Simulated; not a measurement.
# Ru on the Al site in AlN: how the atoms around it move

Ru on the Al site in AlN, a crystal with space group P6₃mc: neutral, in a supercell of 72 atoms whose total spin moment was set to 5 μB. The atoms were relaxed with r²SCAN.

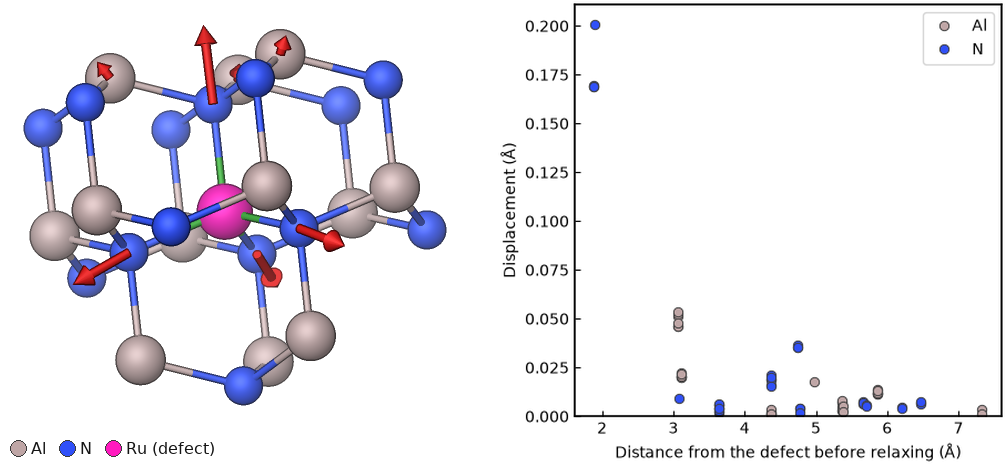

Left: the surroundings of the defect before relaxing, with arrows 7 times as long as the displacements. Right: how far each other atom moves.

The nearest neighbours of the Ru atom are four N. Their distance from it grows from 1.89 to 2.07 Å on average. The largest displacement of another atom is 0.20 Å; beyond 4.7 Å, half the shortest distance between a defect and its periodic image, no atom moves by more than 0.04 Å.

Cost of the run (relaxation of atoms, r2SCAN, spin-polarised, Al35RuN36, 72 atoms, k-mesh 1×1×1, cutoff 500 eV): 2.8 min of wall time on 4 threads of Arm Neoverse V1, shared host.
